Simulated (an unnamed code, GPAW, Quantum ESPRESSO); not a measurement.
# Bilayer ZnCl2: surface electronic structure, part 4 of 8

Aim: the bands that angle-resolved photoemission would see on bilayer ZnCl2, and the vacuum level.

unnamed code, Quantum ESPRESSO 7.5 and GPAW 26.7.0; DFT, LDA, plane-wave PAW, default files, scalar-relativistic (the session's first sound run).

So far, gap on the k-mesh (eV): step 2 (the crystal that the slab is cut from) 3.51.

## (5) Quantum ESPRESSO: self-consistent run

This step: DFT, LDA, plane waves, ultrasoft GBRV pseudopotentials, scalar-relativistic (Quantum ESPRESSO 7.5).

The main run's cell is run in Quantum ESPRESSO, with other potentials, to see which digits hang on the program.

scf.in reads:

```
&control
  calculation = 'scf'
  prefix = 'pes'
  outdir = './tmp'
  pseudo_dir = './pp'
  tprnfor = .true.
/
&system
  ibrav = 0
  nat = 6
  ntyp = 2
  ecutwfc = 40.0
  ecutrho = 200.0
  occupations = 'smearing'
  nbnd = 43
  smearing = 'fd'
  degauss = 0.00147
/
&electrons
  conv_thr = 3.6e-08
  mixing_beta = 0.3
  electron_maxstep = 120
  mixing_mode = 'local-TF'
/
ATOMIC_SPECIES
Cl 35.4500 cl_lda_v1.4.uspp.F.UPF
Zn 65.3800 zn_lda_v1.uspp.F.UPF
CELL_PARAMETERS angstrom
 3.534807995 0.000000000 0.000000000
 0.000000000 3.504112079 0.000000000
 0.000000000 0.000000000 23.002500000
ATOMIC_POSITIONS crystal
Cl 0.000000000 0.500000000 0.667257107
Zn -0.000000000 0.000000000 0.607311363
Cl 0.500000000 -0.000000000 0.548536230
Cl -0.000000000 0.500000000 0.451463770
Zn 0.500000000 0.500000000 0.392688637
Cl 0.500000000 -0.000000000 0.332742893
K_POINTS automatic
8 8 1 0 0 0
```

On the command line:

```
$ OMP_NUM_THREADS=1 mpirun -n 4 pw.x -nk 4 -in scf.in > scf.out
```

Output:

```text
Program PWSCF v.7.5 starts

     This program is part of the open-source Quantum ESPRESSO suite
     for quantum simulation of materials; please cite
         "P. Giannozzi et al., J. Phys.:Condens. Matter 21 395502 (2009);
         "P. Giannozzi et al., J. Phys.:Condens. Matter 29 465901 (2017);
         "P. Giannozzi et al., J. Chem. Phys. 152 154105 (2020);
          URL
     in publications or presentations arising from this work. More details at

     Parallel version (MPI & OpenMP), running on       4 processor cores
     Number of MPI processes:                 4
     Threads/MPI process:                     1

     MPI processes distributed on     1 nodes
     72526 MiB available memory on the printing compute node when the environment starts

     Current dimensions of program PWSCF are:
     Max number of different atomic species (ntypx) = 10
     Max number of k-points (npk) =  40000
     Max angular momentum in pseudopotentials (lmaxx) =  4
     Message from routine setup:
     using ibrav=0 with symmetry is DISCOURAGED, use correct ibrav instead

     K-points division:     npool     =       4
     Subspace diagonalization in iterative solution of the eigenvalue problem:
     a serial algorithm will be used

     G-vector sticks info
     --------------------
     sticks:   dense  smooth     PW     G-vecs:    dense   smooth      PW
     Sum         703     561    177                91705    65727   11205

     Using Slab Decomposition

     bravais-lattice index     =            0
     lattice parameter (alat)  =       6.6798  a.u.
     unit-cell volume          =    1922.7174 (a.u.)^3
     number of atoms/cell      =            6
     number of atomic types    =            2
     number of electrons       =        68.00
     number of Kohn-Sham states=           43
     kinetic-energy cutoff     =      40.0000  Ry
     charge density cutoff     =     200.0000  Ry
     scf convergence threshold =      3.6E-08
     mixing beta               =       0.3000
     number of iterations used =            8  local-TF  mixing
     Exchange-correlation= SLA  PZ   NOGX NOGC
                           (   1   1   0   0   0   0   0)

     celldm(1)=   6.679819  celldm(2)=   0.000000  celldm(3)=   0.000000
     celldm(4)=   0.000000  celldm(5)=   0.000000  celldm(6)=   0.000000

     crystal axes: (cart. coord. in units of alat)
               a(1) = (   1.000000   0.000000   0.000000 )
               a(2) = (   0.000000   0.991316   0.000000 )
               a(3) = (   0.000000   0.000000   6.507426 )

     reciprocal axes: (cart. coord. in units 2 pi/alat)
               b(1) = (  1.000000  0.000000  0.000000 )
               b(2) = (  0.000000  1.008760  0.000000 )
               b(3) = (  0.000000  0.000000  0.153671 )

     PseudoPot. # 1 for Cl read from file:
     ./pp/cl_lda_v1.4.uspp.F.UPF
     Pseudo is Ultrasoft + core correction, Zval =  7.0
     Generated by new atomic code, or converted to UPF format
     Using radial grid of  909 points,  6 beta functions with:
                l(1) =   0
                l(2) =   0
                l(3) =   1
                l(4) =   1
                l(5) =   2
                l(6) =   2
     Q(r) pseudized with  8 coefficients,  rinner =    1.300   1.300   1.300
                                                       1.300   1.300

     PseudoPot. # 2 for Zn read from file:
     ./pp/zn_lda_v1.uspp.F.UPF
     Pseudo is Ultrasoft, Zval = 20.0
     Generated by new atomic code, or converted to UPF format
     Using radial grid of  943 points,  6 beta functions with:
                l(1) =   0
                l(2) =   0
                l(3) =   1
                l(4) =   1
                l(5) =   2
                l(6) =   2
     Q(r) pseudized with  8 coefficients,  rinner =    1.100   1.100   1.100
                                                       1.100   1.100

     atomic species   valence    mass     pseudopotential
     Cl                7.00    35.45000     Cl( 1.00)
     Zn               20.00    65.38000     Zn( 1.00)

      8 Sym. Ops., with inversion, found ( 4 have fractional translation)

   Cartesian axes

     site n.     atom                  positions (alat units)
         1        Cl     tau(   1) = (   0.0000000   0.4956581   4.3421260  )
         2        Zn     tau(   2) = (   0.0000000   0.0000000   3.9520335  )
         3        Cl     tau(   3) = (   0.5000000   0.0000000   3.5695587  )
         4        Cl     tau(   4) = (   0.0000000   0.4956581   2.9378669  )
         5        Zn     tau(   5) = (   0.5000000   0.4956581   2.5553921  )
         6        Cl     tau(   6) = (   0.5000000   0.0000000   2.1652996  )

     number of k points=    25  Fermi-Dirac smearing, width (Ry)=  0.0015
                       cart. coord. in units 2pi/alat
        k(    1) = (   0.0000000   0.0000000   0.0000000), wk =   0.0312500
        k(    2) = (   0.0000000   0.1260950   0.0000000), wk =   0.0625000
        k(    3) = (   0.0000000   0.2521900   0.0000000), wk =   0.0625000
        k(    4) = (   0.0000000   0.3782850   0.0000000), wk =   0.0625000
        k(    5) = (   0.0000000  -0.5043800   0.0000000), wk =   0.0312500
        k(    6) = (   0.1250000   0.0000000   0.0000000), wk =   0.0625000
        k(    7) = (   0.1250000   0.1260950   0.0000000), wk =   0.1250000
        k(    8) = (   0.1250000   0.2521900   0.0000000), wk =   0.1250000
        k(    9) = (   0.1250000   0.3782850   0.0000000), wk =   0.1250000
        k(   10) = (   0.1250000  -0.5043800   0.0000000), wk =   0.0625000
        k(   11) = (   0.2500000   0.0000000   0.0000000), wk =   0.0625000
        k(   12) = (   0.2500000   0.1260950   0.0000000), wk =   0.1250000
        k(   13) = (   0.2500000   0.2521900   0.0000000), wk =   0.1250000
        k(   14) = (   0.2500000   0.3782850   0.0000000), wk =   0.1250000
        k(   15) = (   0.2500000  -0.5043800   0.0000000), wk =   0.0625000
        k(   16) = (   0.3750000   0.0000000   0.0000000), wk =   0.0625000
        k(   17) = (   0.3750000   0.1260950   0.0000000), wk =   0.1250000
        k(   18) = (   0.3750000   0.2521900   0.0000000), wk =   0.1250000
        k(   19) = (   0.3750000   0.3782850   0.0000000), wk =   0.1250000
        k(   20) = (   0.3750000  -0.5043800   0.0000000), wk =   0.0625000
        k(   21) = (  -0.5000000   0.0000000   0.0000000), wk =   0.0312500
        k(   22) = (  -0.5000000   0.1260950   0.0000000), wk =   0.0625000
        k(   23) = (  -0.5000000   0.2521900   0.0000000), wk =   0.0625000
[...]
-8.2095  -8.0403  -8.0286  -7.9387  -7.5913  -7.5911  -6.1418  -5.7396
    -4.2614  -4.1249  -3.9127  -3.8800  -3.7531  -3.0804  -2.9267  -2.8072
    -2.6011  -2.4829   1.4826   2.2829   3.0173   3.4263   4.6007   4.8166
     5.4861   5.6972   6.1698

          k = 0.0000 0.1261 0.0000 (  8249 PWs)   bands (ev):

  -125.7636-125.7636 -80.4143 -80.4143 -80.4070 -80.4070 -80.4063 -80.4063
   -17.0665 -16.7666 -16.4076 -16.1845  -8.2906  -8.2691  -8.2494  -8.2440
    -8.1475  -7.9810  -7.9675  -7.9334  -7.6131  -7.6130  -6.1862  -5.8247
    -4.5400  -4.3648  -4.1812  -3.8417  -3.7559  -3.3346  -2.9616  -2.7883
    -2.7570  -2.6123   1.8567   2.5958   3.3877   3.8878   4.7508   4.8892
     5.5060   5.8915   6.3749

          k = 0.0000 0.2522 0.0000 (  8245 PWs)   bands (ev):

  -125.7636-125.7636 -80.4143 -80.4143 -80.4070 -80.4070 -80.4065 -80.4065
   -16.8873 -16.6197 -16.3222 -16.1791  -8.2847  -8.2698  -8.2385  -8.2357
    -8.0333  -7.9357  -7.8199  -7.8165  -7.6639  -7.6636  -6.4647  -6.1707
    -5.3214  -5.0020  -4.1681  -3.9709  -3.6742  -3.6695  -3.1377  -3.0329
    -2.7471  -2.6486   2.4367   2.8984   4.4283   4.6102   4.7901   5.1821
     5.6639   6.1121   6.6872

          k = 0.0000 0.3783 0.0000 (  8184 PWs)   bands (ev):

  -125.7636-125.7636 -80.4143 -80.4143 -80.4070 -80.4070 -80.4067 -80.4067
   -16.6545 -16.4647 -16.2453 -16.2068  -8.2539  -8.2465  -8.2297  -8.1860
    -7.9240  -7.8553  -7.7121  -7.7118  -7.6628  -7.6461  -7.0454  -6.8170
    -5.7623  -5.4228  -4.4244  -3.8647  -3.7107  -3.5117  -3.3701  -3.1757
    -2.7195  -2.6993   2.6876   2.9518   4.6897   4.9246   5.4690   5.8292
     6.3715   6.6378   6.9401

          k = 0.0000-0.5044 0.0000 (  8206 PWs)   bands (ev):

  -125.7636-125.7636 -80.4143 -80.4143 -80.4070 -80.4070 -80.4067 -80.4067
[...]
6.8423   6.8423   6.8957

          k = 0.1250 0.0000 0.0000 (  8259 PWs)   bands (ev):

  -125.7636-125.7636 -80.4143 -80.4143 -80.4071 -80.4071 -80.4062 -80.4062
[...]
5.6632   5.9568   6.0344

          k = 0.1250 0.1261 0.0000 (  8253 PWs)   bands (ev):

  -125.7636-125.7636 -80.4143 -80.4143 -80.4071 -80.4071 -80.4063 -80.4063
[...]
5.6685   6.0859   6.2200

          k = 0.1250 0.2522 0.0000 (  8212 PWs)   bands (ev):

  -125.7636-125.7636 -80.4143 -80.4143 -80.4071 -80.4071 -80.4065 -80.4065
[...]
5.8032   6.1049   6.6548

          k = 0.1250 0.3783 0.0000 (  8191 PWs)   bands (ev):

  -125.7636-125.7636 -80.4143 -80.4143 -80.4071 -80.4071 -80.4067 -80.4067
[...]
6.2992   6.5794   6.6928

          k = 0.1250-0.5044 0.0000 (  8208 PWs)   bands (ev):

  -125.7636-125.7636 -80.4143 -80.4143 -80.4071 -80.4071 -80.4067 -80.4067
[...]
6.3442   6.3443   7.3943

          k = 0.2500 0.0000 0.0000 (  8229 PWs)   bands (ev):

  -125.7636-125.7636 -80.4143 -80.4143 -80.4073 -80.4073 -80.4062 -80.4062
[...]
5.4710   6.1833   6.2825

          k = 0.2500 0.1261 0.0000 (  8222 PWs)   bands (ev):

  -125.7636-125.7636 -80.4143 -80.4143 -80.4073 -80.4073 -80.4063 -80.4063
[...]
5.5187   6.1297   6.1587

          k = 0.2500 0.2522 0.0000 (  8203 PWs)   bands (ev):

  -125.7636-125.7636 -80.4143 -80.4143 -80.4073 -80.4073 -80.4065 -80.4065
[...]
6.0093   6.1596   6.5849

          k = 0.2500 0.3783 0.0000 (  8192 PWs)   bands (ev):

  -125.7636-125.7636 -80.4143 -80.4143 -80.4073 -80.4073 -80.4066 -80.4066
[...]
6.6871   6.8389   7.2321

          k = 0.2500-0.5044 0.0000 (  8180 PWs)   bands (ev):

  -125.7636-125.7636 -80.4143 -80.4143 -80.4073 -80.4073 -80.4067 -80.4067
[...]
6.9709   6.9709   7.4282

          k = 0.3750 0.0000 0.0000 (  8208 PWs)   bands (ev):

  -125.7636-125.7636 -80.4143 -80.4143 -80.4075 -80.4075 -80.4062 -80.4062
[...]
6.1194   6.4264   6.8985

          k = 0.3750 0.1261 0.0000 (  8207 PWs)   bands (ev):

  -125.7636-125.7636 -80.4143 -80.4143 -80.4075 -80.4075 -80.4063 -80.4063
[...]
6.0976   6.1360   6.8106

          k = 0.3750 0.2522 0.0000 (  8202 PWs)   bands (ev):

  -125.7636-125.7636 -80.4143 -80.4143 -80.4074 -80.4074 -80.4065 -80.4065
[...]
6.3192   6.3977   7.2923

          k = 0.3750 0.3783 0.0000 (  8219 PWs)   bands (ev):

  -125.7636-125.7636 -80.4143 -80.4143 -80.4074 -80.4074 -80.4066 -80.4066
[...]
6.5403   6.9381   7.4242

          k = 0.3750-0.5044 0.0000 (  8240 PWs)   bands (ev):

  -125.7636-125.7636 -80.4143 -80.4143 -80.4074 -80.4074 -80.4067 -80.4067
[...]
6.7162   6.7162   8.1711

          k =-0.5000 0.0000 0.0000 (  8170 PWs)   bands (ev):

  -125.7636-125.7636 -80.4143 -80.4143 -80.4075 -80.4075 -80.4062 -80.4062
[...]
6.8037   6.9822   6.9826

          k =-0.5000 0.1261 0.0000 (  8212 PWs)   bands (ev):

  -125.7636-125.7636 -80.4143 -80.4143 -80.4075 -80.4075 -80.4063 -80.4063
[...]
6.5008   6.5009   6.7593

          k =-0.5000 0.2522 0.0000 (  8216 PWs)   bands (ev):

  -125.7636-125.7636 -80.4143 -80.4143 -80.4075 -80.4075 -80.4065 -80.4065
[...]
6.3644   6.3644   7.8958

          k =-0.5000 0.3783 0.0000 (  8238 PWs)   bands (ev):

  -125.7636-125.7636 -80.4143 -80.4143 -80.4075 -80.4075 -80.4066 -80.4066
   -16.1595 -16.1595 -16.0757 -16.0757  -8.2391  -8.2391  -8.0148  -8.0148
    -7.9702  -7.9702  -7.6494  -7.6494  -7.6046  -7.6046  -6.8799  -6.8799
    -5.4498  -5.4498  -4.8257  -4.8257  -4.3278  -4.3278  -4.0726  -4.0726
    -3.9150  -3.9150   3.6032   3.6032   3.7177   3.7177   4.4895   4.4895
     6.6352   6.6352   8.1983

          k =-0.5000-0.5044 0.0000 (  8248 PWs)   bands (ev):

  -125.7636-125.7636 -80.4143 -80.4143 -80.4075 -80.4075 -80.4067 -80.4067
   -16.1239 -16.1239 -16.0210 -16.0210  -8.2073  -8.2073  -8.0391  -8.0391
    -7.9325  -7.9325  -7.6604  -7.6604  -7.6199  -7.6199  -6.8766  -6.8766
    -5.5371  -5.5371  -4.6331  -4.6331  -4.3623  -4.3623  -4.3546  -4.3546
    -4.0626  -4.0626   3.3578   3.3578   3.6251   3.6251   4.2672   4.2672
     6.6805   6.6805   8.7406

     the Fermi energy is     0.5091 ev

!    total energy              =   -1056.10519333 Ry
     estimated scf accuracy    <          2.4E-09 Ry
     smearing contrib. (-TS)   =       0.00000000 Ry
     internal energy E=F+TS    =   -1056.10519333 Ry

     The total energy is F=E-TS. E is the sum of the following terms:
     one-electron contribution =   -4431.67371367 Ry
     hartree contribution      =    2217.83627312 Ry
     xc contribution           =    -120.82522284 Ry
     ewald contribution        =    1278.55747006 Ry

     convergence has been achieved in  16 iterations

     negative rho (up, down):  5.909E-02 0.000E+00

     Forces acting on atoms (cartesian axes, Ry/au):

     atom    1 type  1   force =     0.00000000    0.00000000    0.00431114
     atom    2 type  2   force =     0.00000000    0.00000000    0.00261763
     atom    3 type  1   force =     0.00000000    0.00000000   -0.00065357
     atom    4 type  1   force =     0.00000000    0.00000000    0.00065357
     atom    5 type  2   force =     0.00000000    0.00000000   -0.00261763
     atom    6 type  1   force =     0.00000000    0.00000000   -0.00431114

     Total force =     0.007192     Total SCF correction =     0.000055

     XML data file, charge density, pseudopotentials, collected wavefunctions

     Called by init_run:

     Called by electrons:

     Called by c_bands:

     Called by *egterg:

     Called by h_psi:

     General routines

     Parallel routines

=------------------------------------------------------------------------------=
   JOB DONE.
=------------------------------------------------------------------------------=
```

Hardware: 4 MPI ranks of Intel Xeon 6975P-C (Granite Rapids), shared host.

This step gave:

* free energy: -14369.0432 eV
* Fermi energy: 0.5091 eV
* gap on the k-mesh: 3.965 eV

## (6) Quantum ESPRESSO: planar potential

pp.x writes the bare plus Hartree potential and average.x takes its planar mean, whose flat part in the vacuum is the vacuum level.

pp.in reads:

```
&inputpp
  prefix = 'pes'
  outdir = './tmp'
  filplot = 'v.dat'
  plot_num = 11
/
```

average.in reads:

```
1
v.dat
1.0
400
3
3.779
```

On the command line:

```
$ OMP_NUM_THREADS=1 pp.x -in pp.in > pp.out
$ OMP_NUM_THREADS=1 average.x < average.in > average.out
```

Output:

```text
[banner, memory and clock lines left out]
Program POST-PROC v.7.5 starts

          URL

     ./tmp/pes.save/

     IMPORTANT: XC functional enforced from input :
     Exchange-correlation= PZ
                           (   1   1   0   0   0   0   0)
     Any further DFT definition will be discarded
     Please, verify this is what you really want

     G-vector sticks info

     negative rho (up, down):  5.909E-02 0.000E+00

     Calling punch_plot, plot_num =  11
     Writing data to file  v.dat
     Message from routine chdens:
     namelist plot not found or invalid, exiting
```

Numbers from this step:

| Quantity | Value |
| --- | --- |
| ionisation potential, upper face | 7.572 eV |
| upper vacuum level less the lowest empty level (Kohn–Sham affinity) | 3.607 eV |
| ionisation potential, lower face | 7.572 eV |

The planar mean, electrostatic potential oscillates, so the rows of the table below give means over windows of 2.5 Å about each position, cut where the curve ends. Its maxima inside the range that stand out by 2 % of the span (Å: eV): 8.3: -0.384, 9.7: -0.741, 11.5: 5.91, 13.3: -0.741, 14.7: -0.384. Its minima: 7.6: -7.98, 9.0: -3.72, 10.4: -8.15, 12.7: -8.15, 14.0: -3.72, 15.4: -7.98.

From the valence-band maximum. The planar mean, electrostatic potential by z; means over each step:

```tsv
z (Å)	planar mean, electrostatic potential (eV)
0.0	7.57
2.5	7.57
5.0	7.54
7.5	-0.264
10.0	-2.62
12.5	-0.782
15.0	-2.31
17.5	7.37
20.0	7.57
22.5	7.57
```

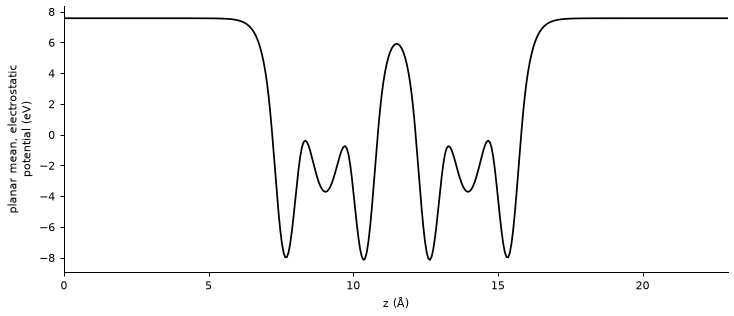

Planar mean, electrostatic potential, plotted against z.

[end of part 4 of 8]

[Logs are printed without paths, hosts, clocks, repeated set-up lines and the standing remarks that a program may print on its own settings, such as how far it seeks lower states.]

[Hosts, paths, dates, database ids (printed as entryN), source tags and the programs' standing remarks are cut or masked in the printed files.]

[Maps of the electrostatic potential energy from the unnamed code leave out the sawtooth potential of an applied field or a dipole correction, so their vacuum need not be flat; work functions include it.]
